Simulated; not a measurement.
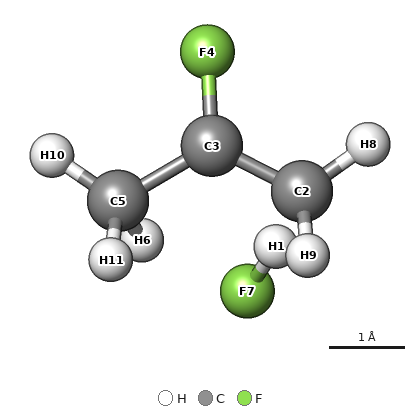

Figure 1. The starting structure (ball-and-stick view, seen at a tilt; atoms are numbered from 1 in the order of the input).

## Geometry relaxation, with input and output: C₃H₆F₂ (part 1 of 2)

The run: geometry relaxation of C₃H₆F₂. Method and program: RKS PBE0-D4/def2-TZVP.

The geometry is a transition state displaced along its imaginary mode. The reaction was set up to form C5–H6 and H1–F7 and to break H1–C2 and H6–F7 (atoms counted from 1 in the order of the input); sticks are drawn by distance alone. Figures and captions count atoms from 1; the log counts them from 0 in places.

### What the program printed
```
Functional definition: PBE0
  name "PBE0"
  cite "Adamo & Barone, J. Chem. Phys. 110, 6158 (1999) doi:10.1063/1.478522"
  cite "Perdew, Burke & Ernzerhof, Phys. Rev. Lett. 77, 3865 (1996) doi:10.1103/PhysRevLett.77.3865"
  parent pbe
  parameter a = 0.25
  parameter kappa = 0.804
  parameter beta = 0.06672455060314922
  exchange = (1 - a)*pbe_x(kappa = kappa, mu = beta*pi^2/3) + a*exact_x
  correlation = pbe_c(beta = beta)
1116 factors; their error is unknown
mean field evaluation 1: about -8628.0666 eV, gradient 6.2e1 eV
mean field evaluation 2: about -8625.1092 eV, gradient 7.3e1 eV
mean field evaluation 4: about -8635.5712 eV, gradient 2.6e0 eV
mean field evaluation 8: about -8635.5809 eV, gradient 5.6e-2 eV
mean field evaluation 16: about -8635.5940 eV, gradient 3.9e-4 eV
mean field -8635.59403703 eV, -317.3522274448 hartree, gradient 2.7e-5 eV, S^2 0.000000; 0 other end points of the search recorded, 0 dependent functions left out
the calculation of the forces begins
reference -8635.59406125 eV, -317.3522283351 hartree; 21, 21 occupied and 170, 170 virtual orbitals, 1116 factors
relax step   1: F+E_penalty+E_count = -8635.73364320 eV  Δ(F+E_penalty+E_count) = +0.000e0 eV  max|allowed force component| = 2.214e0 eV/Å  Δτ_max = 0.0000 Å  (29 SCF iters, accepted)
these checks for a lower state are left out or cut short: starts, cluster_reference, orbital_swaps, neighbouring_geometries, increment
1116 factors; their error is unknown
mean field -8636.02994871 eV, -317.3682469036 hartree, gradient 2.4e-5 eV, S^2 0.000000; 0 other end points of the search recorded, 0 dependent functions left out
[... from here on the field's lines of each further geometry are left out, up to the last ...]
relax step   2: F+E_penalty+E_count = -8636.17066579 eV  Δ(F+E_penalty+E_count) = -4.370e-1 eV  max|allowed force component| = 2.062e0 eV/Å  Δτ_max = 0.1612 Å  (30 SCF iters, accepted)
relax step   3: F+E_penalty+E_count = -8636.67213632 eV  Δ(F+E_penalty+E_count) = -5.015e-1 eV  max|allowed force component| = 1.315e0 eV/Å  Δτ_max = 0.1949 Å  (36 SCF iters, accepted)
relax step   4: F+E_penalty+E_count = -8636.80179271 eV  Δ(F+E_penalty+E_count) = -1.297e-1 eV  max|allowed force component| = 9.482e-1 eV/Å  Δτ_max = 0.1956 Å  (30 SCF iters, accepted)
relax step   5: F+E_penalty+E_count = -8636.83490715 eV  Δ(F+E_penalty+E_count) = -3.311e-2 eV  max|allowed force component| = 4.397e-1 eV/Å  Δτ_max = 0.1331 Å  (31 SCF iters, accepted)
relax step   6: F+E_penalty+E_count = -8636.85065664 eV  Δ(F+E_penalty+E_count) = -1.575e-2 eV  max|allowed force component| = 2.998e-1 eV/Å  Δτ_max = 0.1199 Å  (30 SCF iters, accepted)
relax step   7: F+E_penalty+E_count = -8636.84834745 eV  Δ(F+E_penalty+E_count) = +2.309e-3 eV  max|allowed force component| = 7.400e-1 eV/Å  Δτ_max = 0.1040 Å  (31 SCF iters, rejected (line search))
relax step   8: F+E_penalty+E_count = -8636.86092307 eV  Δ(F+E_penalty+E_count) = -1.027e-2 eV  max|allowed force component| = 3.328e-1 eV/Å  Δτ_max = 0.0512 Å  (30 SCF iters, accepted)
relax step   9: F+E_penalty+E_count = -8636.87278815 eV  Δ(F+E_penalty+E_count) = -1.187e-2 eV  max|allowed force component| = 4.768e-1 eV/Å  Δτ_max = 0.0980 Å  (30 SCF iters, accepted)
relax step  10: F+E_penalty+E_count = -8636.88314853 eV  Δ(F+E_penalty+E_count) = -1.036e-2 eV  max|allowed force component| = 2.508e-1 eV/Å  Δτ_max = 0.0505 Å  (30 SCF iters, accepted)
relax step  11: F+E_penalty+E_count = -8636.88721839 eV  Δ(F+E_penalty+E_count) = -4.070e-3 eV  max|allowed force component| = 4.420e-1 eV/Å  Δτ_max = 0.1806 Å  (29 SCF iters, accepted)
relax step  12: F+E_penalty+E_count = -8636.90153567 eV  Δ(F+E_penalty+E_count) = -1.432e-2 eV  max|allowed force component| = 1.135e-1 eV/Å  Δτ_max = 0.0826 Å  (31 SCF iters, accepted)
relax step  13: F+E_penalty+E_count = -8636.90264988 eV  Δ(F+E_penalty+E_count) = -1.114e-3 eV  max|allowed force component| = 1.607e-1 eV/Å  Δτ_max = 0.0809 Å  (31 SCF iters, accepted)
relax step  14: F+E_penalty+E_count = -8636.90656661 eV  Δ(F+E_penalty+E_count) = -3.917e-3 eV  max|allowed force component| = 1.352e-1 eV/Å  Δτ_max = 0.0387 Å  (31 SCF iters, accepted)
relax step  15: F+E_penalty+E_count = -8636.90736395 eV  Δ(F+E_penalty+E_count) = -7.973e-4 eV  max|allowed force component| = 6.542e-2 eV/Å  Δτ_max = 0.0315 Å  (31 SCF iters, accepted)
relax step  16: F+E_penalty+E_count = -8636.90711991 eV  Δ(F+E_penalty+E_count) = +2.440e-4 eV  max|allowed force component| = 8.226e-2 eV/Å  Δτ_max = 0.0075 Å  (32 SCF iters, rejected (line search))
relax step  17: F+E_penalty+E_count = -8636.90751752 eV  Δ(F+E_penalty+E_count) = -1.536e-4 eV  max|allowed force component| = 3.633e-2 eV/Å  Δτ_max = 0.0037 Å  (32 SCF iters, accepted)
relax step  18: F+E_penalty+E_count = -8636.90792296 eV  Δ(F+E_penalty+E_count) = -4.054e-4 eV  max|allowed force component| = 1.675e-2 eV/Å  Δτ_max = 0.0381 Å  (30 SCF iters, accepted)
relax step  19: F+E_penalty+E_count = -8636.90798957 eV  Δ(F+E_penalty+E_count) = -6.661e-5 eV  max|allowed force component| = 1.932e-2 eV/Å  Δτ_max = 0.0164 Å  (31 SCF iters, accepted)
relax step  20: F+E_penalty+E_count = -8636.90801726 eV  Δ(F+E_penalty+E_count) = -2.769e-5 eV  max|allowed force component| = 1.796e-2 eV/Å  Δτ_max = 0.0052 Å  (32 SCF iters, accepted)
the calculation of the forces begins
reference -8636.77386397 eV, -317.3955852852 hartree; 21, 21 occupied and 170, 170 virtual orbitals, 1116 factors
relax step  21: F+E_penalty+E_count = -8636.90803009 eV  Δ(F+E_penalty+E_count) = -1.282e-5 eV  max|allowed force component| = 4.589e-3 eV/Å  Δτ_max = 0.0035 Å  (32 SCF iters, accepted)
```

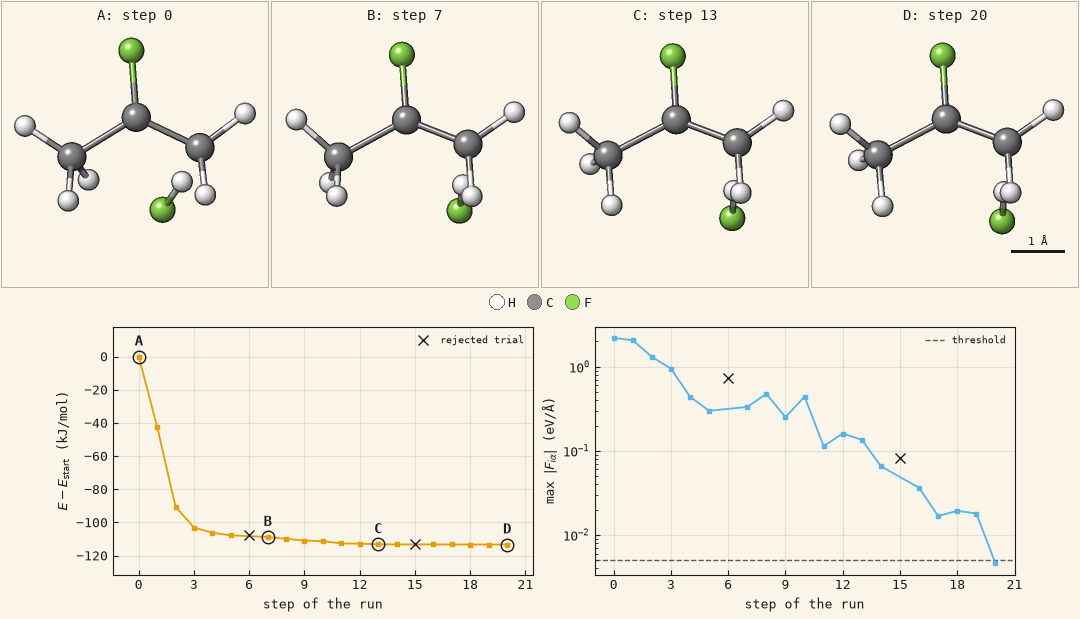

Figure 2. Frames of the relaxation (ball-and-stick view, seen at a tilt) above the curves, on which the letters mark them (the first geometry is step 0 here and step 1 in the log).

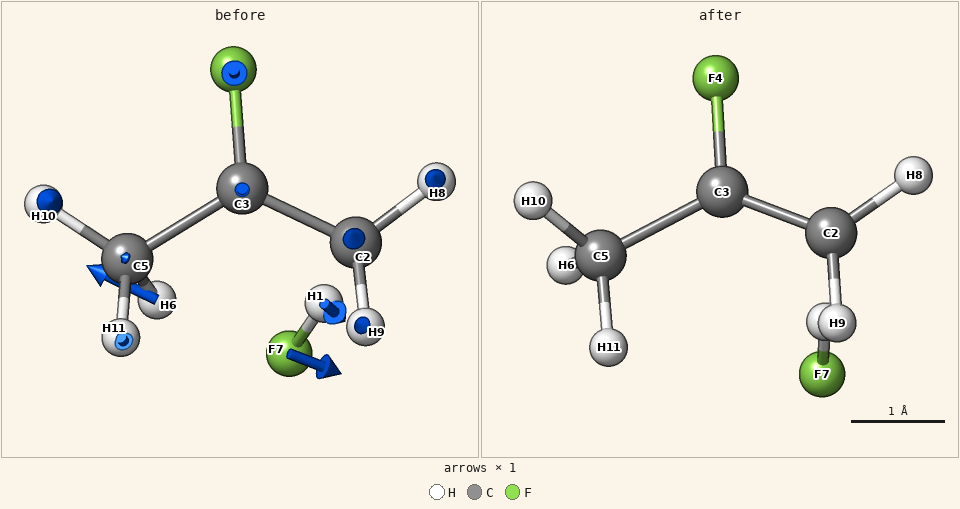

Figure 3. Before (left) and after (right) the relaxation, at one scale (ball-and-stick view, seen at a tilt). The blue arrows give the displacements, at true length. The largest move after the best rigid fit is that of H6, 0.85 Å. By element the largest moves are H 0.85 Å, F 0.67 Å, C 0.31 Å. Among the contacts that change: H1–F7 1.068 → 0.935 Å, C3–F4 1.311 → 1.339 Å, C2–C3 1.353 → 1.328 Å, C5–H6 1.115 → 1.093 Å. Among the angles that change: C3–C5–H6 93.5° → 110.0°, C2–C3–C5 122.9° → 128.6°, C3–C5–H10 115.4° → 109.9°. The energy falls by 113.3 kJ/mol in 20 geometry steps. Largest force component: 2.2 eV/Å at the start, 0.0046 eV/Å at the end. The line search rejected the trial steps at points 6, 15 (counted from 0) and went back. (Atoms are counted from 1 in the order of the input.)

```
1116 factors; their error is unknown
mean field -8636.77383931 eV, -317.3955843790 hartree, gradient 9.3e-6 eV, S^2 0.000000; 1 other end points of the search recorded, 0 dependent functions left out
the calculation of the forces begins
reference -8636.77386397 eV, -317.3955852852 hartree; 21, 21 occupied and 170, 170 virtual orbitals, 1116 factors
Total energy: -8636.90805475 eV, -317.4005167054 hartree
Atom 0 at    -1.656677    -0.662156     0.010999 Å, force    -0.004481     0.001898     0.000958 eV/Å
Atom 1 at     0.237069    -1.057085    -0.773179 Å, force    -0.001274     0.000205     0.000433 eV/Å
Atom 2 at     0.370031     0.239041    -0.517023 Å, force    -0.004589    -0.000009     0.001028 eV/Å
Atom 3 at     0.217286     1.119604    -1.514768 Å, force     0.001308    -0.001064     0.001565 eV/Å
Atom 4 at     0.661977     0.898349     0.774495 Å, force     0.000763     0.000335    -0.000301 eV/Å
Atom 5 at    -0.152236     1.577712     1.038940 Å, force    -0.000214    -0.000378    -0.001815 eV/Å
Atom 6 at    -2.459687    -0.581355     0.482850 Å, force     0.003704    -0.000877    -0.001512 eV/Å
Atom 7 at     0.032838    -1.406473    -1.776679 Å, force     0.001242    -0.000348     0.000614 eV/Å
Atom 8 at     0.391873    -1.779911     0.015911 Å, force     0.001927     0.000602    -0.001531 eV/Å
Atom 9 at     1.576795     1.490527     0.691422 Å, force     0.000967     0.000245     0.000124 eV/Å
Atom 10 at     0.780632     0.161649     1.567034 Å, force     0.000647    -0.000608     0.000436 eV/Å
Dipole moment:     0.564080    -0.052868     0.079380 e Å
```

### Trajectory as extended XYZ (Å, eV, eV/Å), 21 frames, from step=1 to step=21
```
11
Properties=species:S:1:pos:R:3:forces:R:3 step=1 energy=-8635.73364
H    -1.1754   -0.5656   -0.0053   -1.9945   0.5812   0.9760
C    -0.0624   -1.0313   -0.7053    2.2137  -0.8919  -1.2371
C     0.4964    0.1913   -0.5478    0.0359  -0.2751   0.0782
F     0.6147    0.9803   -1.5877   -0.0222   0.2844  -0.3582
C     0.5899    0.8592    0.7486   -0.4491  -0.2858   0.0431
H    -0.5110    0.8236    0.9221    0.4958   0.8175   0.7156
F    -1.9408   -0.1686    0.6254   -0.1021  -0.5740  -0.3987
H    -0.2210   -1.3828   -1.7221   -0.1152   0.0407   0.1389
H     0.2068   -1.7932    0.0246   -0.4070   0.1644   0.1117
H     0.9868    1.8652    0.7255    0.1630   0.0359  -0.0309
H     1.0158    0.2218    1.5221    0.1817   0.1028  -0.0384
11
Properties=species:S:1:pos:R:3:forces:R:3 step=2 energy=-8636.17067
H    -1.2721   -0.5914   -0.0544   -2.0615   0.8826   1.3117
C    -0.0149   -1.0487   -0.7290    1.7430  -0.0089  -0.4034
C     0.4615    0.2102   -0.5498   -0.1310  -1.0009  -0.0280
F     0.5743    1.0081   -1.5904   -0.0306   0.1948  -0.2067
C     0.6051    0.8667    0.7571   -0.9394  -0.1762   0.3293
H    -0.4776    0.8980    1.0612    0.9379   0.4944   0.1931
F    -2.0387   -0.2253    0.5740    0.7281  -0.7731  -0.9463
H    -0.1342   -1.4261   -1.7399   -0.1235   0.0369   0.1256
H     0.1453   -1.7731    0.0753   -0.2475   0.2666  -0.2197
H     1.0508    1.8549    0.7064    0.0284   0.0060  -0.0354
H     1.1003    0.2266    1.4896    0.0961   0.0778  -0.1203
11
Properties=species:S:1:pos:R:3:forces:R:3 step=3 energy=-8636.67214
H    -1.4255   -0.5611   -0.0708   -0.9492   0.2962   0.6188
C     0.0899   -1.0767   -0.7596    0.9045   0.7431   0.5465
C     0.4549    0.2106   -0.5504   -0.5630  -1.3149  -0.0704
F     0.5416    1.0290   -1.5895    0.0590   0.1867  -0.1294
C     0.6056    0.8701    0.7690    0.0246   0.0452   0.2821
H    -0.3989    1.0056    1.2033    0.3465   0.1088  -0.1108
F    -2.1705   -0.3417    0.5125    0.3020  -0.2196  -0.4366
H    -0.0681   -1.4608   -1.7564    0.0139  -0.0412  -0.0247
H     0.0894   -1.7524    0.1058    0.0061   0.2157  -0.5139
H     1.1036    1.8371    0.6784   -0.0561  -0.0759  -0.0487
H     1.1779    0.2402    1.4577   -0.0883   0.0559  -0.1129
11
Properties=species:S:1:pos:R:3:forces:R:3 step=4 energy=-8636.80179
H    -1.6120   -0.5548   -0.0123    0.7829  -0.1925  -0.6090
C     0.1798   -1.0927   -0.7746    0.1520   0.9482   0.0577
C     0.4425    0.2034   -0.5474   -0.1004  -0.8207  -0.0415
F     0.5341    1.0355   -1.5848   -0.0982   0.1430  -0.0440
C     0.6192    0.8672    0.7739    0.2444   0.0890  -0.1089
H    -0.3424    1.0684    1.2441   -0.1163   0.0202  -0.0144
F    -2.3424   -0.3496    0.5047   -0.9403   0.2077   0.6197
H     0.0120   -1.4741   -1.7725    0.0939  -0.0011   0.0034
H     0.1633   -1.7565    0.0698   -0.0037  -0.2928   0.1468
H     1.1438    1.8151    0.6551    0.0181  -0.0093  -0.0612
H     1.2020    0.2381    1.4440   -0.0323  -0.0916   0.0512
11
Properties=species:S:1:pos:R:3:forces:R:3 step=5 energy=-8636.83491
H    -1.6716   -0.5383   -0.0045    0.2865  -0.0736  -0.2351
C     0.1935   -1.0889   -0.7608    0.1901   0.4397   0.0419
C     0.4501    0.2013   -0.5382   -0.2035  -0.4137  -0.0029
F     0.4717    1.0468   -1.5713   -0.0265   0.0905  -0.0365
C     0.6542    0.8670    0.7752    0.1356   0.0265  -0.0458
H    -0.3075    1.0819    1.2419   -0.0757   0.0682   0.0290
F    -2.4627   -0.3700    0.4515   -0.2930   0.0665   0.1942
H     0.0351   -1.4702   -1.7601   -0.0064   0.0055   0.0008
H     0.2250   -1.7687    0.0748   -0.0122  -0.1752   0.0669
H     1.1857    1.8082    0.6424    0.0439   0.0075  -0.0235
H     1.2264    0.2307    1.4493   -0.0388  -0.0419   0.0110
11
Properties=species:S:1:pos:R:3:forces:R:3 step=6 energy=-8636.85066
H    -1.7076   -0.5369   -0.0465   -0.2550   0.0201   0.0831
C     0.2101   -1.0902   -0.7371    0.0819  -0.1324   0.0575
C     0.4239    0.2001   -0.5171   -0.0209   0.1618   0.0047
F     0.3652    1.0602   -1.5463   -0.0297  -0.0974   0.1337
C     0.6866    0.8696    0.7845   -0.0869   0.0578  -0.0172
H    -0.2614    1.1293    1.2699    0.0907   0.0351  -0.0391
F    -2.5406   -0.3852    0.3617    0.2998  -0.0382  -0.1155
H     0.0317   -1.4683   -1.7347   -0.0389   0.0046   0.0072
H     0.2962   -1.7874    0.0892   -0.0162   0.0337  -0.1027
H     1.2470    1.7911    0.6232    0.0307  -0.0362   0.0052
H     1.2487    0.2176    1.4533   -0.0556  -0.0088  -0.0169
```

Timing: the PBE0-D4/def2-TZVP run behind this (11 atoms in its input) needed 29 s (wall time) on 4 threads of virtual AMD Turin. Launch command: `dft run in.yaml --threads 4 --pin off --events-out ev --progress --plain --max-ram 9574MiB`. The host was shared with other jobs. The program was a development build.
